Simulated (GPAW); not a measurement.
# SnSe2: what the settings do to the optical spectrum, part 2 of 2

Aim: to see which settings the spectrum of SnSe2 depends on, and what each costs.

GPAW 26.7.0; DFT, LDA, plane-wave PAW (GPAW data sets), scalar-relativistic, RPA, optical limit.

So far, electronic dielectric constant ε∞, mean over x, y and z (by symmetry where fewer were run): step 4 (dielectric function, RPA) 10.7.

## (7) Local-field cutoff, 15 eV (continued)

The Im ε has structure finer than the step of the table below, so its rows give means over 2 eV, whole bins alone (the curve runs from 0 to 28.9 eV). Peaks (eV: height): base run 1.5: 11.1, 5.2: 6.83, 9.0: 6.08; local-field cutoff, 15 eV 1.5: 11.5, 5.2: 7.90, 8.9: 8.01.

The runs together. Im ε against photon energy; means over each step:

```csv
photon energy (eV),base run,"local-field cutoff, 15 eV"
2,5.77,5.99
4,2.96,3.31
6,5.41,6.84
8,4.23,5.34
10,4.69,5.24
12,2.25,1.82
14,0.948,0.808
16,0.580,0.419
18,0.369,0.276
20,0.244,0.193
22,0.193,0.150
24,0.211,0.149
26,0.302,0.254
```

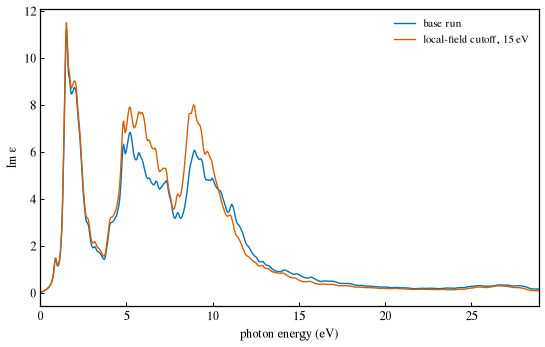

Im ε, plotted against photon energy.

ε∞ along z goes from 9.29 to 10.00, at about the same cost with the bands' step included (this step alone took 47 s, against 56 s). The two runs hold different numbers of directions, so their times don't compare closely.

## (8) Tetrahedron sum

Another way to do the sum over the zone.

The input, df.py:

```python
from gpaw.response.df import DielectricFunction

df = DielectricFunction('full.gpw', frequencies={'type': 'nonlinear', 'domega0': 0.03, 'omega2': 8},
                        ecut=80,
                        eta=0.1,
                        nbands=51,
                        integrationmode='tetrahedron integration',
                        txt='df.txt')
for direction in ['x']:
    df.get_dielectric_function(xc='RPA', direction=direction, filename=f'df_{direction}.csv')
```

Run with:

```bash
> OMP_NUM_THREADS=1 python df.py
```

Numbers of over 12 decimals in the logs are rounded to 6 here.

The program printed:

```text
Using integrator: TetrahedronIntegrator
NonLinearFrequencyDescriptor(from 0.000 to 54.352 eV, 476 points)
Nonperiodic BCs:  [False False False]
Using integrator: TetrahedronIntegrator
NonLinearFrequencyDescriptor(from 0.000 to 54.352 eV, 476 points)
Nonperiodic BCs:  [False False False]

Calculating chi0 body with:
    Ground state adapter containing:
    Number of spins: 1
    Number of kpoints: 1728
    Number of irreducible kpoints: 193
    Number of completely occupied states: 13
    Number of partially occupied states: 13

    Linear response parametrization:
[...]
193 groups of equivalent kpoints. 88.831019% reduction.

Calculating chi0 optical extensions with:
    Ground state adapter containing:
    Number of spins: 1
    Number of kpoints: 1728
    Number of irreducible kpoints: 193
    Number of completely occupied states: 13
    Number of partially occupied states: 13

    Linear response parametrization:
    Number of frequency points: 476
    Planewave cutoff: 80.0
    Number of bands: 51
    Number of planewaves: 135
    Broadening (eta): 0.1
Integrating chi0 head and wings.

Symmetries of q_c:
    Direct symmetries (Uq -> q): 12
    Indirect symmetries (TUq -> q): 0
In total 12 allowed symmetries.

193 groups of equivalent kpoints. 88.831019% reduction.
```

Wall time 87 s (1 thread of Arm Neoverse V1, shared host); peak memory 0.65 GiB.

Read-outs, printed or worked out from the files:

- electronic dielectric constant ε∞ along x: 11.41
- centre of weight of the strongest loss peak in the window: 17.61 eV

The tetrahedron sum gives smoother curves; where it departs from the point sum, at least one of the two isn't converged on this mesh.

The Im ε has structure finer than the step of the table below, so its rows give means over 1 eV, whole bins alone (the curve runs from 0 to 28.9 eV). Peaks (eV: height): base run 4.1: 16.9, 4.8: 15.7; tetrahedron sum 3.9: 15.3.

The runs together. Im ε against photon energy; means over each step:

```csv
photon energy (eV),base run,tetrahedron sum
1,1.28,0.950
2,5.58,5.80
3,9.03,8.48
4,13.4,14.4
5,12.1,12.6
6,7.91,8.25
7,4.65,4.83
8,2.94,2.96
9,3.01,2.95
10,2.09,2.11
11,1.52,1.53
12,1.08,1.11
13,0.848,0.880
14,0.808,0.828
15,0.653,0.671
16,0.487,0.487
17,0.352,0.357
18,0.311,0.319
19,0.320,0.318
20,0.272,0.278
21,0.261,0.262
22,0.231,0.229
23,0.207,0.210
24,0.198,0.195
25,0.229,0.231
26,0.277,0.275
27,0.299,0.303
28,0.224,0.221
```

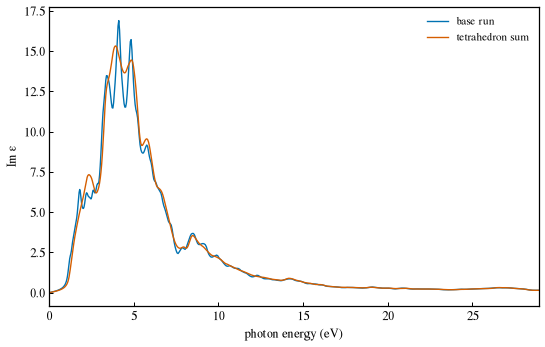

Im ε, plotted against photon energy.

ε∞ along x stays at 11.4 and the centre of weight of the strongest loss peak goes from 17.4 to 17.6 eV, at about the same cost with the bands' step included (this step alone took 87 s, against 56 s). The two runs hold different numbers of directions, so their times don't compare closely.

## (9) Cost and result

Missteps, static runs and runs along another axis are left out of this table.

Times include the step that made the bands; memory is that of the last step alone.

Times are for 1 thread of Arm Neoverse V1, shared host. The runs compared:

```csv
no.,run,electronic dielectric constant ε∞ along x,time,memory (GiB)
1,"dielectric function, RPA",11.38,7 min,0.65
2,fewer bands,11.27,6.5 min,0.6
3,tetrahedron sum,11.41,7.5 min,0.65
```

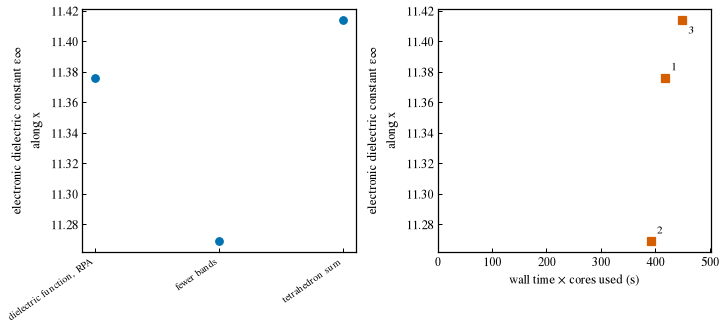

The series as plots; the last panel sets the first result against cost, with the runs numbered as in the table.

## (10) What came out

| Property | Result |
| --- | --- |
| electronic dielectric constant ε∞, mean over x, y and z (by symmetry where fewer were run) (RPA) | 10.7 |
| centre of weight of the strongest loss peak in the window, first axis | 17.4 eV |

ε∞, missteps apart, moves most in “local-field cutoff, 15 eV, E ∥ z” (+8 %). It changes by under 1 % in “fewer bands, E ∥ x” and “tetrahedron sum, E ∥ x”. On the mesh the gap is 0.58 eV and the least direct gap 0.88 eV, so on this mesh the band edges lie at different points. Excitons and phonon-assisted transitions are missing; LDA gaps are as a rule too small, which pulls the onset down and ε∞ up. Spin-orbit coupling is left out although heavy atoms are present. The curves end at 29 eV, about where the summed bands run out. In the base run the sum runs over mesh points 0.16 Å⁻¹ apart with no interpolation, so peaks are partly noise of the mesh; over so small a direct gap single mesh points weigh heavily, so ε∞, n and their changes from run to run can be far off.

[Machine, clock and banner lines and Python warnings are left out of the logs.]

[Logs are printed without paths, hosts, clocks, repeated set-up lines and the standing remarks that a program may print on its own settings, such as how far it seeks lower states.]

[Hosts, paths, dates, database ids (printed as entryN), source tags and the programs' standing remarks are cut or masked in the printed files.]
